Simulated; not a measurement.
Geometry relaxation of C₂H₄

The run: geometry relaxation of C₂H₄. Method and program: RKS PBE0-D4/def2-TZVP.

Figures and captions count atoms from 1; the log counts them from 0 in places.

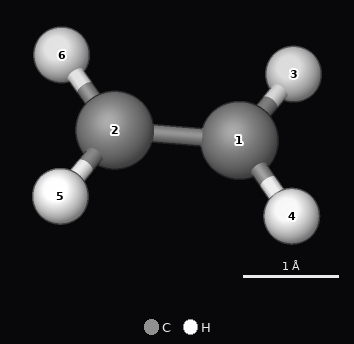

The starting structure (ball-and-stick view, seen at an oblique angle; atoms are numbered from 1 in the order of the input). Bond lengths as drawn: C–C 1.32 Å and C–H 1.09 Å.

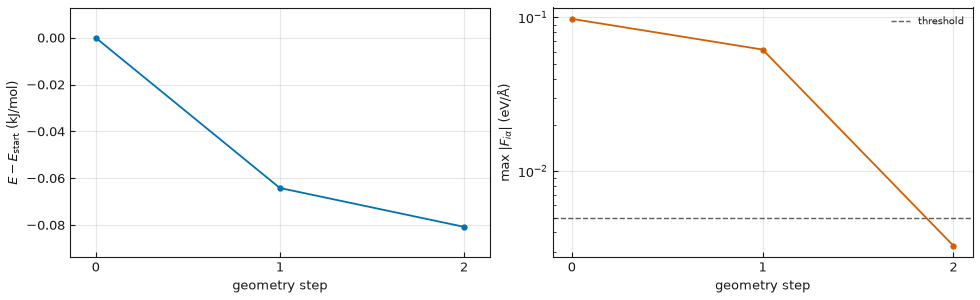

Progress of the relaxation, step by step (the first geometry is step 0 here and step 1 in the log). After 2 geometry steps the energy has fallen by 0.08 kJ/mol. Largest force component: 0.098 eV/Å at the start, 0.0033 eV/Å at the end. The largest move after the best rigid fit is that of H4, 0.007 Å. By element the largest moves are H 0.007 Å, C 0.004 Å. (Atoms are counted from 1 in the order of the input.)

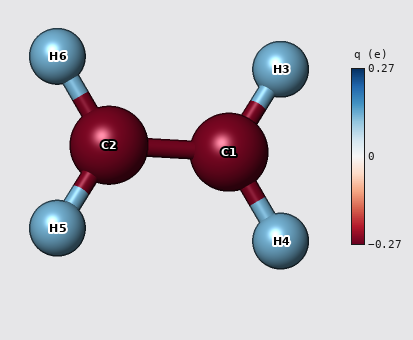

Mulliken charges, as the colour of each atom (ball-and-stick view, seen at a tilt; atoms are numbered from 1 in the order of the input; Mulliken charges depend strongly on the basis). By element: C −0.25 and H +0.13 e.

These pictures come from the run below.

## Input
```yaml
crystal:
  periodic: [false, false, false]
  atoms:
    - {symbol: C, position_ang: [-0.126027, -0.360079, 1.347226]}
    - {symbol: C, position_ang: [0.454844, 0.644932, 1.984437]}
    - {symbol: H, position_ang: [-0.194759, -0.388871, 0.262734]}
    - {symbol: H, position_ang: [-0.555283, -1.193774, 1.895089]}
    - {symbol: H, position_ang: [0.525121, 0.676327, 3.066990]}
    - {symbol: H, position_ang: [0.886259, 1.482851, 1.445920]}
basis:
  gaussian: {orbitals: def2-TZVP}
hamiltonian: {xc: pbe0, dispersion: d4}
relax: {f_tol: 0.005, max_steps: 200}
```

Command:
```bash
dft run in.yaml --threads 4 --pin off --events-out ev --progress --plain --max-ram 9574MiB
```

## Output
```
Functional definition: PBE0
  name "PBE0"
  cite "Adamo & Barone, J. Chem. Phys. 110, 6158 (1999) doi:10.1063/1.478522"
  cite "Perdew, Burke & Ernzerhof, Phys. Rev. Lett. 77, 3865 (1996) doi:10.1103/PhysRevLett.77.3865"
  parent pbe
  parameter a = 0.25
  parameter kappa = 0.804
  parameter beta = 0.06672455060314922
  exchange = (1 - a)*pbe_x(kappa = kappa, mu = beta*pi^2/3) + a*exact_x
  correlation = pbe_c(beta = beta)
536 factors; their error is unknown
mean field evaluation 1: about -2131.5904 eV, gradient 4.5e1 eV
mean field evaluation 2: about -2130.8875 eV, gradient 4.7e1 eV
mean field evaluation 4: about -2136.4313 eV, gradient 2.5e-1 eV
mean field evaluation 8: about -2136.4256 eV, gradient 9.4e-2 eV
mean field -2136.42563047 eV, -78.5121937986 hartree, gradient 2.3e-5 eV, S^2 0.000000; 0 other end points of the search recorded, 0 dependent functions left out
the calculation of the forces begins
reference -2136.42565180 eV, -78.5121945824 hartree; 8, 8 occupied and 78, 78 virtual orbitals, 536 factors
relax step   1: F+E_penalty+E_count = -2136.46781566 eV  Δ(F+E_penalty+E_count) = +0.000e0 eV  max|allowed force component| = 9.800e-2 eV/Å  Δτ_max = 0.0000 Å  (22 SCF iters, accepted)
these checks for a lower state are left out or cut short: starts, cluster_reference, orbital_swaps, neighbouring_geometries, increment
536 factors; their error is unknown
mean field evaluation 16: about -2136.4261 eV, gradient 3.6e-1 eV
mean field -2136.42629560 eV, -78.5122182417 hartree, gradient 1.7e-5 eV, S^2 0.000000; 0 other end points of the search recorded, 0 dependent functions left out
the calculation of the forces begins
reference -2136.42631692 eV, -78.5122190249 hartree; 8, 8 occupied and 78, 78 virtual orbitals, 536 factors
relax step   2: F+E_penalty+E_count = -2136.46848094 eV  Δ(F+E_penalty+E_count) = -6.653e-4 eV  max|allowed force component| = 6.188e-2 eV/Å  Δτ_max = 0.0039 Å  (28 SCF iters, accepted)
these checks for a lower state are left out or cut short: starts, cluster_reference, orbital_swaps, neighbouring_geometries, increment
536 factors; their error is unknown
mean field -2136.42646801 eV, -78.5122245773 hartree, gradient 8.2e-6 eV, S^2 0.000000; 0 other end points of the search recorded, 0 dependent functions left out
the calculation of the forces begins
reference -2136.42648931 eV, -78.5122253604 hartree; 8, 8 occupied and 78, 78 virtual orbitals, 536 factors
relax step   3: F+E_penalty+E_count = -2136.46865314 eV  Δ(F+E_penalty+E_count) = -1.722e-4 eV  max|allowed force component| = 3.279e-3 eV/Å  Δτ_max = 0.0036 Å  (29 SCF iters, accepted)
536 factors; their error is unknown
mean field evaluation 32: about -2136.4265 eV, gradient 3.9e-3 eV
mean field -2136.42646801 eV, -78.5122245773 hartree, gradient 1.6e-5 eV, S^2 0.000000; 1 other end points of the search recorded, 0 dependent functions left out
the calculation of the forces begins
reference -2136.42648931 eV, -78.5122253604 hartree; 8, 8 occupied and 78, 78 virtual orbitals, 536 factors
Total energy: -2136.46867445 eV, -78.5137756355 hartree
Atom 0 at    -0.125648    -0.359638     1.351142 Å, force    -0.001567    -0.003279    -0.002803 eV/Å
Atom 1 at     0.455667     0.646838     1.982962 Å, force     0.001771     0.002459     0.002942 eV/Å
Atom 2 at    -0.194743    -0.389061     0.269027 Å, force     0.000068     0.000210     0.000570 eV/Å
Atom 3 at    -0.557000    -1.196879     1.889246 Å, force    -0.000046     0.000409    -0.000002 eV/Å
Atom 4 at     0.524721     0.676075     3.065090 Å, force     0.000145     0.000433    -0.000774 eV/Å
Atom 5 at     0.887158     1.484051     1.444929 Å, force    -0.000371    -0.000232     0.000067 eV/Å
Dipole moment:     0.000022    -0.000018    -0.000002 e Å
```

## Trajectory as extended XYZ (Å, eV, eV/Å), 3 frames, from step=1 to step=3
```
6
Properties=species:S:1:pos:R:3:forces:R:3 step=1 energy=-2136.46782
C    -0.1260   -0.3601    1.3472    0.0141   0.0173   0.0896
C     0.4548    0.6449    1.9844    0.0059   0.0223  -0.0979
H    -0.1948   -0.3889    0.2627    0.0002  -0.0070   0.0980
H    -0.5553   -1.1938    1.8951   -0.0017   0.0027  -0.0834
H     0.5251    0.6763    3.0670   -0.0159  -0.0261  -0.0257
H     0.8863    1.4829    1.4459   -0.0027  -0.0092   0.0195
6
Properties=species:S:1:pos:R:3:forces:R:3 step=2 energy=-2136.46848
C    -0.1259   -0.3598    1.3490    0.0058   0.0053   0.0619
C     0.4549    0.6459    1.9835    0.0121   0.0196  -0.0492
H    -0.1950   -0.3888    0.2666   -0.0004  -0.0048   0.0192
H    -0.5555   -1.1952    1.8921   -0.0065  -0.0048  -0.0372
H     0.5245    0.6760    3.0656   -0.0066  -0.0122  -0.0038
H     0.8872    1.4832    1.4455   -0.0044  -0.0032   0.0091
6
Properties=species:S:1:pos:R:3:forces:R:3 step=3 energy=-2136.46865
C    -0.1256   -0.3596    1.3511   -0.0016  -0.0033  -0.0028
C     0.4557    0.6468    1.9830    0.0018   0.0025   0.0029
H    -0.1947   -0.3891    0.2690    0.0001   0.0002   0.0006
H    -0.5570   -1.1969    1.8892    0.0000   0.0004   0.0000
H     0.5247    0.6761    3.0651    0.0001   0.0004  -0.0008
H     0.8872    1.4841    1.4449   -0.0004  -0.0002   0.0001
```

## Results in brief

```csv
quantity,value
outcome,converged
total energy,−2136.4687 eV
mean-field energy,−2136.4265 eV
dispersion energy,−0.0422 eV
SCF solution under orbital rotations,stable
largest force (length of the vector) at the end,0.005 eV/Å
dipole moment,0.00 D
hardware,"4 threads of Arm Neoverse V2, 23 GiB of memory available, shared host"
wall time,1.3 s (CPU time 4.3 s)
peak memory,0.47 GiB
```
